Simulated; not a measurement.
## STM study: TiRe(100) (Pm-3m bulk, 8 atomic planes (those closer than 0.6 Å count as one), 11 Å, Re-terminated)

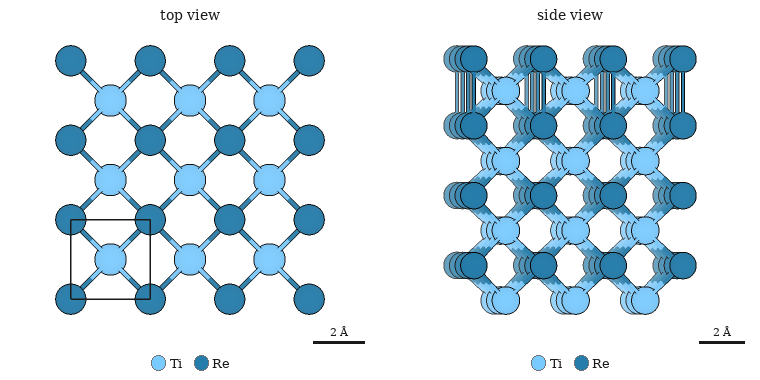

The relaxed structure from above and from the side.

These are results of an electronic-structure code, DFT PBE, scalar-relativistic, plane waves, PAW, not measurements. Cutoff 420 eV, 16 × 16 k-points, Gaussian smearing 0.1 eV, dipole correction. The slab is a cut without reconstruction beyond its cell, at the source's lattice constants, with its lower half held fixed and the rest relaxed. No spin polarisation. Spin–orbit coupling is left out; with Re it can shift levels and gaps. The run couldn't confirm all of its levels under its output density. The run warns that the functional's potential is rough in the thin density of the vacuum, where the tip is; weak contrasts and barriers may feel it. On this mesh the free atoms still feel up to 0.14 eV/Å.

Tersoff–Hamann simulation (s-wave tip); biases are sample biases. Bias windows are sharp sums over the levels of the k mesh.

The calculation's input:

```yaml
crystal:
  lattice:
    - [3.118, 0.0, 0.0]
    - [0.0, 3.118, 0.0]
    - [0.0, 0.0, 28.9130002068]
  atoms:
    - { symbol: Ti, position: [0.5, 0.5, 0.3112786614] }
    - { symbol: Re, position: [0.0, 0.0, 0.365199051] }
    - { symbol: Ti, position: [0.5, 0.5, 0.4191194306] }
    - { symbol: Re, position: [0.0, 0.0, 0.4730398102] }
    - { symbol: Ti, position: [0.5, 0.5, 0.5263085613] }
    - { symbol: Re, position: [0.0, 0.0, 0.5807676811] }
    - { symbol: Ti, position: [0.5, 0.5, 0.6345268485] }
    - { symbol: Re, position: [0.0, 0.0, 0.6835450526] }
basis:
  ecutwfc: 420.0
  fft_grid_basis: typed
kpoints:
  mp_grid: { grid: [16, 16, 1] }
hamiltonian:
  xc: pbe
  pseudopotentials: { kind: paw }
scf:
  occupations: { method: gaussian, width: 0.1 }
output:
  forces: true
  eigenvalues: true
  band_densities:
    - { e_range: [-2.0, -1.0] }
    - { e_range: [-1.0, -0.5] }
    - { e_range: [-0.5, -0.25] }
    - { e_range: [-0.25, 0.0] }
    - { e_range: [0.0, 0.25] }
    - { e_range: [0.25, 0.5] }
    - { e_range: [0.5, 1.0] }
    - { e_range: [1.0, 1.5] }
  band_residual_tolerance: 1.0e-05
  write_potential: true
  elf: true
  write_density: true
  volumetric_format: npy
efield:
  axis: 3
  dipole_correction: true
  ramp_width: 0.04
checkpoint:
  read: start.run
  write: ck
  compress: false
  write_wavefunctions: false
  write_every: 100000
```

Launched as:

```sh
dft run input.yaml --threads 1 --pin off --max-ram 2211MiB --backend cpu --events-out ev --progress --plain --runs-dir out
```

This last single point, started from the relaxation's saved density, took 3.5 min on 1 thread of Arm Neoverse V2 (shared host), peak memory 0.85 GiB.

### 1. One image

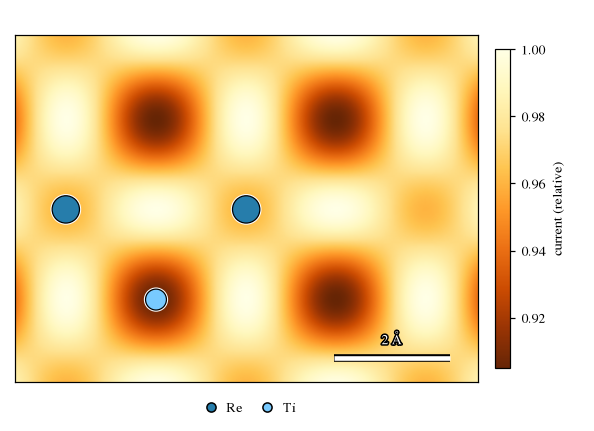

Constant-height image 3.5 Å above the topmost atom of this surface, sample bias −0.25 V. The atoms seen from above are drawn over one corner (deeper ones smaller).

Which atoms or sites appear bright, which dark, and how strong is the contrast?

Answer. The brightest spots lie over points 1.6 Å to the side of the top Re atoms; the darkest points are over the Ti atoms 1.4 Å below the top plane. The brightest point carries 1.1 times the current of the darkest. So weak a contrast (1.11 times) depends on the k-mesh and on the tip.

### 2. Approach curves

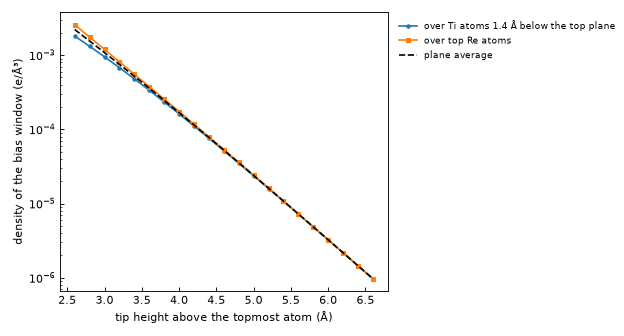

Approach curves over this surface at a sample bias of +1.00 V.

How fast does the current decay, and what apparent barrier height does that imply?

Answer. Near 4 Å the plane average falls as exp(−1.91 z/Å), a factor of 6.7 per ångström, which gives an apparent barrier of 3.5 eV (0.952 eV Å² times the slope squared). The vacuum level lies 4.29 eV above zero bias. The upper edge of the window lies 3.29 eV under it. The curve is still bending at 4 Å, since the potential hasn't yet risen to the vacuum level: further out the slope reaches 2.01 per Å, an apparent barrier of 3.9 eV. That far value is above 3.29 eV. At 4 Å the 0.50 eV of states nearest the upper edge carry 65 % of the density.

### 3. Barrier map

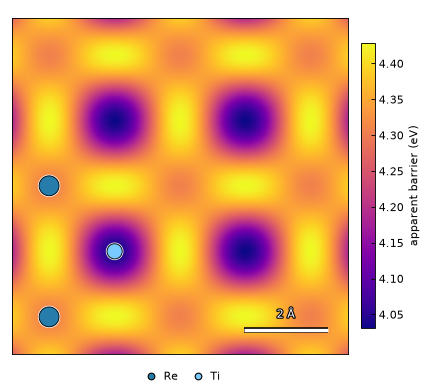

Map of the apparent barrier height, 0.952 eV Å² × (d ln I/dz)², 3.8 Å above this surface at −0.25 V; lighter colours are higher.

Where is the apparent barrier highest and lowest, and over what range?

Answer. It is highest, 4.4 eV, over points 1.6 Å to the side of the top Re atoms, and lowest, 4.0 eV, over the Ti atoms 1.4 Å below the top plane. The vacuum level lies 4.29 eV above zero bias.

### 4. Bias series

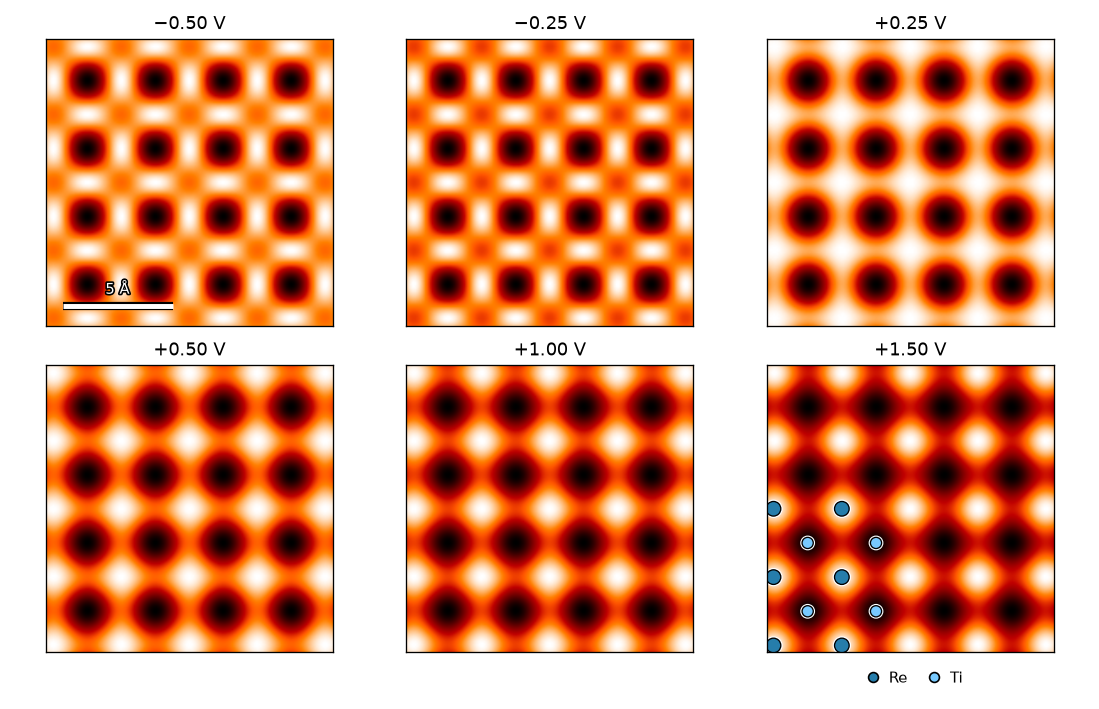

Constant-current images of this surface at 6 sample biases, each on its own colour scale; the last has the atoms seen from above drawn over one corner (deeper ones smaller).

How do the images change with bias?

Answer.
```json
{"bias": "−0.50 V", "set point (e/Å³)": "1.2 × 10⁻⁴", "corrugation": "5 pm", "brightest over": "points 1.6 Å to the side of the top Re atoms"}
{"bias": "−0.25 V", "set point (e/Å³)": "9.5 × 10⁻⁵", "corrugation": "5 pm", "brightest over": "points 1.6 Å to the side of the top Re atoms"}
{"bias": "+0.25 V", "set point (e/Å³)": "7.7 × 10⁻⁵", "corrugation": "4 pm", "brightest over": "top Re atoms"}
{"bias": "+0.50 V", "set point (e/Å³)": "1.6 × 10⁻⁴", "corrugation": "6 pm", "brightest over": "top Re atoms"}
{"bias": "+1.00 V", "set point (e/Å³)": "4.3 × 10⁻⁴", "corrugation": "7 pm", "brightest over": "top Re atoms"}
{"bias": "+1.50 V", "set point (e/Å³)": "9.0 × 10⁻⁴", "corrugation": "13 pm", "brightest over": "top Re atoms"}
```

The slab has states at the Fermi level, so this model gives a current down to small biases. Its work function (top face) is 4.29 eV.

The weakest contrasts here depend on the k mesh and on the tip.
